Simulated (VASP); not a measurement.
# Te2Au (Calaverite): cell size against the level of theory

Which functional gives the lattice of Te2Au (Calaverite) as experiment finds it, and is a dearer one worth its cost? The levels: PBEsol, LDA, PBE, r2SCAN and PBEsol + D3(BJ). LASPH is on for some levels and off for others; the table marks which. The start is a cell from a database of measured crystal structures.

Main program and level: VASP 6.6.1; PBEsol; plane waves and PAW (Te, Au), in the first sound run; inputs show where later runs differ.

## Step 1: Starting point

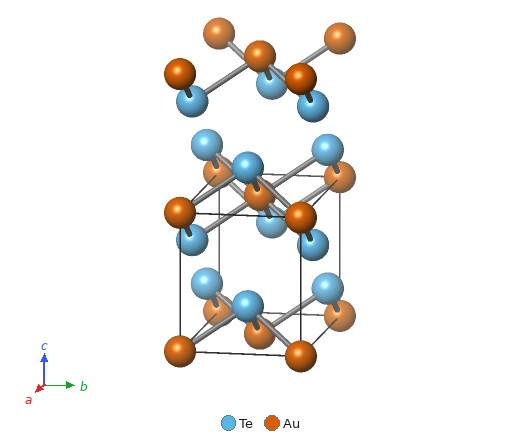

The cell as given, slightly off an axis (tellurium blue, gold orange). 1×1×2 cells are drawn. This picture shows the conventional cell, with its axes. Some periodic images of atoms are drawn too.

## Step 2: Relaxation with PBEsol

The start need not lie at this functional's minimum. ISIF = 3 frees volume, shape and positions, and EDIFFG sets the threshold on forces and stress at which the search stops. PBEsol restores the gradient expansion of exchange and is tuned for the cells of solids.

Contents of INCAR:

```
SYSTEM = Te2Au
PREC = Accurate
ENCUT = 520
EDIFF = 1E-06
NELM = 100
ISMEAR = -1
SIGMA = 0.05
LREAL = .FALSE.
ALGO = Normal
GGA = PS
NBANDS = 17
LORBIT = 11
LWAVE = .FALSE.
LCHARG = .FALSE.
KPAR = 2
IBRION = 2
NSW = 60
ISIF = 3
EDIFFG = -0.01
```

Contents of POSCAR:

```
Te2Au
1.0
    3.5945000000     -2.2035000000      0.0000000000
    3.5945000000      2.2035000000      0.0000000000
   -0.0035388293      0.0000000000      5.0689987647
Te Au
2 1
Direct
    0.3116000000      0.3116000000      0.2878000000
    0.6884000000      0.6884000000      0.7122000000
    0.0000000000      0.0000000000      0.0000000000
```

Contents of KPOINTS:

```
Automatic mesh
0
Gamma
7 7 5
0 0 0
```

PAW data sets: Te and Au (PBE family, release 64).

The run is started by

```sh
> mpirun -np 2 vasp_std
```

The log of the run:

```text
[banner, memory and clock lines left out]
running    2 mpi-ranks, on    1 nodes
 distrk:  each k-point on    1 cores,    2 groups
 distr:  one band on    1 cores,    1 groups

 POSCAR found type information on POSCAR TeAu
 POSCAR found :  2 types and       3 ions
|                                                                             |
|               ----> ADVICE to this user running VASP <----                  |
|                                                                             |
|     You enforced a specific xc type in the INCAR file but a different       |
|     [... a line on the potential file left out ...]
|     I HOPE YOU KNOW WHAT YOU ARE DOING!                                     |
|                                                                             |

 LDA part: xc-table for (Slater+PW92), standard interpolation
 POSCAR, INCAR and KPOINTS ok, starting setup
 FFT: planning ... GRIDC
 FFT: planning ... GRID_SOFT
 FFT: planning ... GRID
 WAVECAR not read
 entering main loop
       N       E                     dE             d eps       ncg     rms          rms(c)
DAV:   1     0.108139675477E+03    0.10814E+03   -0.95459E+03  2464   0.112E+03
DAV:   2    -0.745762539923E+01   -0.11560E+03   -0.11276E+03  3149   0.204E+02
DAV:   3    -0.117743003088E+02   -0.43167E+01   -0.42870E+01  2775   0.406E+01
DAV:   4    -0.118320195156E+02   -0.57719E-01   -0.57699E-01  3422   0.504E+00
DAV:   5    -0.118329302499E+02   -0.91073E-03   -0.91072E-03  2998   0.508E-01    0.131E+01
DAV:   6    -0.112744212887E+02    0.55851E+00   -0.41609E+00  2520   0.196E+01    0.976E+00
DAV:   7    -0.112077463655E+02    0.66675E-01   -0.36431E-01  2529   0.630E+00    0.438E+00
DAV:   8    -0.111999565549E+02    0.77898E-02   -0.48962E-02  2641   0.134E+00    0.110E+00
DAV:   9    -0.111973884256E+02    0.25681E-02   -0.98564E-03  2668   0.100E+00    0.441E-01
DAV:  10    -0.111973331095E+02    0.55316E-04   -0.84416E-04  2841   0.186E-01    0.124E-01
DAV:  11    -0.111972925304E+02    0.40579E-04   -0.12054E-04  2911   0.988E-02    0.394E-02
DAV:  12    -0.111972899578E+02    0.25727E-05   -0.35335E-05  2793   0.484E-02    0.279E-02
DAV:  13    -0.111972898011E+02    0.15669E-06   -0.13735E-06  1708   0.883E-03
   1 F= -.11197290E+02 E0= -.11191144E+02  d E =-.111973E+02
 curvature:   0.00 expect dE= 0.000E+00 dE for cont linesearch  0.000E+00
 trial: gam= 0.00000 g(F)=  0.204E-02 g(S)=  0.107E+00 ort = 0.000E+00 (trialstep = 0.100E+01)
 search vector abs. value=  0.109E+00
 bond charge predicted
       N       E                     dE             d eps       ncg     rms          rms(c)
DAV:   1    -0.119896794414E+02   -0.79239E+00   -0.15133E+01  2515   0.318E+01    0.567E+00
DAV:   2    -0.113437150240E+02    0.64596E+00   -0.32089E+00  2579   0.178E+01    0.256E+00
DAV:   3    -0.112713930248E+02    0.72322E-01   -0.16921E-01  2645   0.393E+00    0.123E+00
DAV:   4    -0.112501115627E+02    0.21281E-01   -0.62526E-02  2690   0.136E+00    0.448E-01
DAV:   5    -0.112478877454E+02    0.22238E-02   -0.93695E-03  2999   0.682E-01    0.686E-01
DAV:   6    -0.112481985803E+02   -0.31083E-03   -0.11097E-03  2853   0.255E-01    0.392E-01
DAV:   7    -0.112480074833E+02    0.19110E-03   -0.40662E-04  2511   0.205E-01    0.134E-01
DAV:   8    -0.112480069928E+02    0.49049E-06   -0.10412E-04  2857   0.680E-02    0.274E-02
DAV:   9    -0.112480073966E+02   -0.40375E-06   -0.34799E-06  2680   0.131E-02
   2 F= -.11248007E+02 E0= -.11241828E+02  d E =-.507176E-01
[... from here on, the cycles between the ionic steps are left out ...]
   3 F= -.11248891E+02 E0= -.11242670E+02  d E =-.516008E-01
   4 F= -.11266750E+02 E0= -.11261225E+02  d E =-.178589E-01
   5 F= -.11267162E+02 E0= -.11261762E+02  d E =-.182718E-01
   6 F= -.11281705E+02 E0= -.11277174E+02  d E =-.145428E-01
   7 F= -.11289734E+02 E0= -.11285703E+02  d E =-.225713E-01
   8 F= -.11292415E+02 E0= -.11288932E+02  d E =-.268161E-02
   9 F= -.11292518E+02 E0= -.11288988E+02  d E =-.278374E-02
  10 F= -.11293874E+02 E0= -.11290201E+02  d E =-.135683E-02
  11 F= -.11293893E+02 E0= -.11290196E+02  d E =-.137499E-02
  12 F= -.11295012E+02 E0= -.11291075E+02  d E =-.111934E-02
  13 F= -.11295269E+02 E0= -.11290955E+02  d E =-.137614E-02
  14 F= -.11295304E+02 E0= -.11291090E+02  d E =-.141116E-02
  15 F= -.11295780E+02 E0= -.11291398E+02  d E =-.475957E-03
  16 F= -.11296359E+02 E0= -.11291412E+02  d E =-.105569E-02
  17 F= -.11296363E+02 E0= -.11291371E+02  d E =-.105902E-02
 curvature:  -3.34 expect dE=-0.123E-03 dE for cont linesearch -0.194E-06
 trial: gam= 0.05705 g(F)=  0.192E-04 g(S)=  0.176E-04 ort = 0.729E-05 (trialstep = 0.159E+01)
 search vector abs. value=  0.407E-04
 bond charge predicted
       N       E                     dE             d eps       ncg     rms          rms(c)
DAV:   1    -0.112965028790E+02   -0.13971E-03   -0.54005E-03  2589   0.484E-01    0.543E-02
DAV:   2    -0.112964195350E+02    0.83344E-04   -0.22844E-04  2823   0.136E-01    0.307E-02
DAV:   3    -0.112963995285E+02    0.20006E-04   -0.30282E-05  2916   0.415E-02    0.143E-02
DAV:   4    -0.112963939973E+02    0.55313E-05   -0.11630E-05  2854   0.218E-02    0.511E-03
DAV:   5    -0.112963938744E+02    0.12282E-06   -0.69166E-07  1304   0.581E-03
  18 F= -.11296394E+02 E0= -.11291426E+02  d E =-.311702E-04
 trial-energy change:   -0.000031  1 .order   -0.000032   -0.000059   -0.000005
 step:   1.7343(harm=  1.7343)  dis= 0.00090  next Energy=   -11.296395 (dE=-0.324E-04)
 reached required accuracy - stopping structural energy minimisation
```

Run time: 3.8 min. Hardware: 2 MPI ranks of Intel Xeon 6975P-C (Granite Rapids), shared host; peak memory 0.56 GiB.

Lines that name or quote the potential files are left out of all logs, and their timing lines are given in words.

OUTCAR, selected parts (step 2):

```text
ion  position               nearest neighbor table
   1  0.312  0.312  0.288-   3 2.67   3 2.97   3 2.97   2 3.20   2 3.20   2 3.46
   2  0.688  0.688  0.712-   3 2.67   3 2.97   3 2.97   1 3.20   1 3.20   1 3.46
   3  0.000  0.000  0.000-   1 2.67   2 2.67   2 2.97   2 2.97   1 2.97   1 2.97

  LATTYP: Found a base centered monoclinic cell.
 ALAT       =     7.1890000000
 B/A-ratio  =     0.6130198915
 C/A-ratio  =     0.7051050216
 COS(beta)  =    -0.0006981316

 Subroutine GETGRP returns: Found  4 space group operations
 (whereof  4 operations were pure point group operations)

The static configuration has the point symmetry C_2h.

 Found     72 irreducible k-points:

   k-points           NKPTS =     72   k-points in BZ     NKDIM =     72   number of bands    NBANDS=     17

   dimension x,y,z NGX =    32 NGY =   32 NGZ =   40
   dimension x,y,z NGXF=    64 NGYF=   64 NGZF=   80

   ENCUT  =  520.0 eV  38.22 Ry    6.18 a.u.   7.84  7.84  9.42*2*pi/ulx,y,z

   NELECT =      23.0000    total number of electrons

 k-points in reciprocal lattice and weights: Automatic mesh
   0.00000000  0.00000000  0.00000000       0.004
   0.14285714 -0.00000000  0.00000000       0.016
   0.28571429  0.00000000  0.00000000       0.016
   0.42857143 -0.00000000  0.00000000       0.016
   0.14285714  0.14285714  0.00000000       0.008
   0.28571429  0.14285714  0.00000000       0.016
   0.42857143  0.14285714  0.00000000       0.016
  -0.42857143  0.14285714 -0.00000000       0.016
  -0.28571429  0.14285714  0.00000000       0.016
[...]
-0.14285714 -0.28571429  0.40000000       0.016
  -0.14285714 -0.14285714  0.40000000       0.008

 average (electrostatic) potential at core
       1 -86.8971       2 -86.8971       3 -66.1367

 E-fermi :   7.8938

 k-point     1 :       0.0000    0.0000    0.0000
  band No.  band energies     occupation
    ...
      8       4.1755      2.00000
      9       7.2689      1.99999
     10       7.4101      1.99987
     11       7.7209      1.93888
     12       7.7453      1.90238
     13       8.9659      0.00000
     14      10.8875      0.00000
     15      11.0730      0.00000
     16      13.5266      0.00000
     17      14.0012      0.00000

 k-point     2 :       0.1429   -0.0000    0.0000
  band No.  band energies     occupation
    ...
      7       3.2358      2.00000
      8       4.0617      2.00000
      9       5.6841      2.00000
     10       6.3532      2.00000
     11       7.1565      2.00000
     12       8.6827      0.00000
     13       9.7006      0.00000
     14      11.4547      0.00000
     15      11.8452      0.00000
     16      13.2239      0.00000
    ...

 k-point     3 :       0.2857    0.0000    0.0000
  band No.  band energies     occupation
    ...
      7       3.2466      2.00000
      8       3.7070      2.00000
      9       4.7488      2.00000
     10       5.3116      2.00000
     11       5.9525      2.00000
     12       8.7337      0.00000
     13       9.4842      0.00000
     14      11.6405      0.00000
     15      12.4776      0.00000
     16      13.8708      0.00000
    ...

  Total       -0.0059113     -0.0278780     -0.0104125      0.0000000      0.0000000      0.0041093
  in kB       -0.1244841     -0.5870780     -0.2192752      0.0000000      0.0000000      0.0865365
  external PRESSURE =      -0.3102791 kB  Pullay stress =       0.0000000 kB

  energy-cutoff  :      520.00
  volume of cell :       76.08
      direct lattice vectors                 reciprocal lattice vectors
     3.596277421 -2.071842042 -0.011936760     0.139034546 -0.241331139  0.000569651
     3.596277421  2.071842042 -0.011936760     0.139034546  0.241331139  0.000569651
    -0.020918437  0.000000000  5.105558161     0.000650124  0.000000000  0.195867634

 POSITION                                       TOTAL-FORCE (eV/Angst)
 -----------------------------------------------------------------------------------
      2.33920      0.00000      1.47074         0.003856      0.000000      0.004969
      4.83244      0.00000      3.61094        -0.003856      0.000000     -0.004969
     -0.02092      0.00000      5.10556         0.000000      0.000000      0.000000
 -----------------------------------------------------------------------------------
    total drift:                                0.000000      0.000000     -0.000000

  FREE ENERGIE OF THE ION-ELECTRON SYSTEM (eV)
  ---------------------------------------------------
  free  energy   TOTEN  =       -11.2963938744 eV

  energy  without entropy=      -11.2864582244  energy(sigma->0) =      -11.29142605

 reached required accuracy - stopping structural energy minimisation

 total charge
# of ion       s       p       d       tot
------------------------------------------
    1        1.418   1.809   0.062   3.289
    2        1.418   1.809   0.062   3.289
    3        0.614   0.407   8.673   9.694
--------------------------------------------------
tot          3.450   4.026   8.796  16.272

[... 3 further parts left out ...]
```

CONTCAR:

```
Te2Au
   1.00000000000000
     3.5962774206229806   -2.0718420423716486   -0.0119367603592316
     3.5962774206229806    2.0718420423716486   -0.0119367603592316
    -0.0209184370196898    0.0000000000000000    5.1055581608341711
  Te              Au
     2     1
Direct
     0.3260670687973565    0.3260670687973565    0.2895918467684988
     0.6739329312026433    0.6739329312026433    0.7104081532315012
     0.0000000000000000    0.0000000000000000    1.0000000000000000
```

This run has no spin polarisation. Its electron count is odd, so without a moment it is a metal by construction. The k-mesh is coarse for a metal. The PAW data sets were made with PBE, which is usual practice but a small mismatch for other functionals. The run keeps the 4 symmetry operations of its start, so it cannot find a distortion of lower symmetry.

Relaxation path:

| step | energy less that of the first step (eV) | largest force (eV/Å) | pressure (GPa) | volume (Å³) |
| --- | --- | --- | --- | --- |
| 1 | 0.0000 | 0.1453 | -2.34 | 80.30 |
| 2 | -0.0507 | 0.3312 | 1.44 | 75.82 |
| 3 | -0.0516 | 0.3100 | 0.96 | 76.30 |
| 4 | -0.0695 | 0.2090 | -0.03 | 76.67 |
| 5 | -0.0699 | 0.2004 | -0.16 | 76.73 |
| 6 | -0.0844 | 0.1424 | -0.21 | 76.63 |
| 7 | -0.0924 | 0.0693 | -0.19 | 76.47 |
| 8 | -0.0951 | 0.1030 | 0.28 | 76.02 |
| 9 | -0.0952 | 0.0977 | 0.23 | 76.09 |
| 10 | -0.0966 | 0.0642 | -0.21 | 76.41 |
| 11 | -0.0966 | 0.0628 | -0.30 | 76.46 |
| 12 | -0.0977 | 0.0578 | -0.13 | 76.21 |
| 13 | -0.0980 | 0.0604 | 0.09 | 75.93 |
| 14 | -0.0980 | 0.0587 | 0.06 | 75.99 |
| 15 | -0.0985 | 0.0415 | 0.04 | 76.01 |
| 16 | -0.0991 | 0.0120 | 0.01 | 76.06 |
| 17 | -0.0991 | 0.0141 | 0.01 | 76.06 |
| 18 | -0.0991 | 0.0063 | -0.03 | 76.08 |

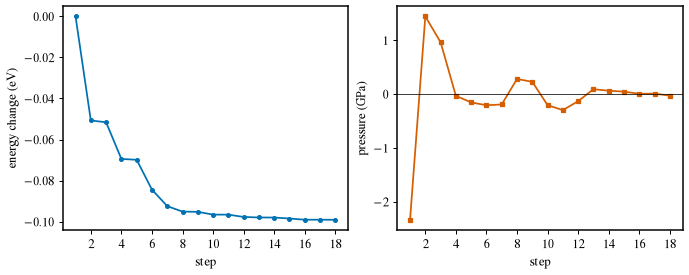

Energy and pressure along the relaxation.

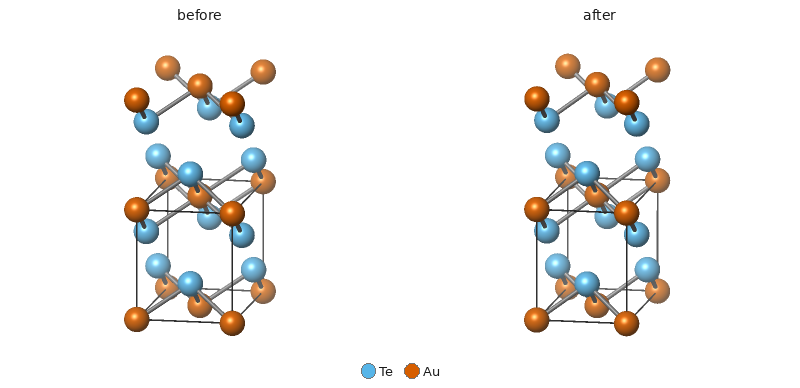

Before and after, at one scale.

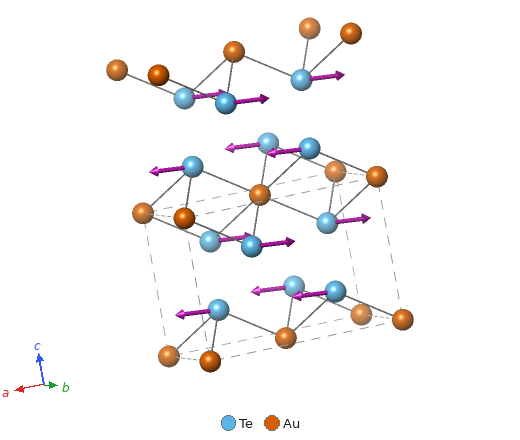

Displacements in the relaxation, exaggerated, measured against the changing cell; the longest in the cell stands for 0.10 Å. 1×1×2 conventional cells are drawn. Some periodic images of atoms are drawn too.

| cell as run | before | after | change |
| --- | --- | --- | --- |
| a (Å) | 4.216 | 4.150 | -1.6 % |
| b (Å) | 4.216 | 4.150 | -1.6 % |
| c (Å) | 5.069 | 5.106 | +0.7 % |
| α (°) | 90.03 | 90.37 | +0.4 % |
| β (°) | 90.03 | 90.37 | +0.4 % |
| γ (°) | 63.02 | 59.89 | -5.0 % |
| volume (Å³/atom) | 26.77 | 25.36 | -5.3 % |

The atoms that moved most (Å, as changes of fractional coordinates times the final cell):

| atom | dx | dy | dz | length |
| --- | --- | --- | --- | --- |
| Te2 | -0.104 | 0.000 | -0.009 | 0.104 |
| Te1 | 0.104 | 0.000 | 0.009 | 0.104 |

Final coordinates:

```xyz
3
Lattice="3.5963 -2.0718 -0.0119 3.5963 2.0718 -0.0119 -0.0209 0.0000 5.1056" Properties=species:S:1:pos:R:3 pbc="T T T"
Te    2.3392    0.0000    1.4707
Te    4.8324    0.0000    3.6109
Au    0.0000    0.0000    0.0000
```

This step gave:

- electrons: 23
- bands: 17
- irreducible k-points: 72
- symmetry operations: 4
- free energy (TOTEN): -11.30 eV
- energy at zero smearing: -11.29 eV
- Fermi energy: 7.894 eV
- pressure: -0.03103 GPa
- metallic: yes
- SCF cycles over all ionic steps: 111

It ends with a largest force of 0.006 eV/Å and a pressure of -0.03 GPa. The volume lies -5.3 % from that of the database's start, which holds the thermal and zero-point expansion of its experiment. The conventional cell has a = 7.193, b = 4.144 and c = 5.106 Å.

[end of part 1 of 3]

[Lines on the potential files, build, host, timing and source positions are cut from VASP's logs without a mark.]

[Logs are printed without paths, hosts, clocks, repeated set-up lines and the standing remarks that a program may print on its own settings, such as how far it seeks lower states.]

[Hosts, paths, dates, database ids (printed as entryN), source tags and the programs' standing remarks are cut or masked in the printed files.]

[A measured line is paired with the nearest computed mode of its activity, which favours agreement.]

[In band tables of VASP the shares of atoms and orbitals are scaled to a sum of 1 inside the atoms' spheres.]
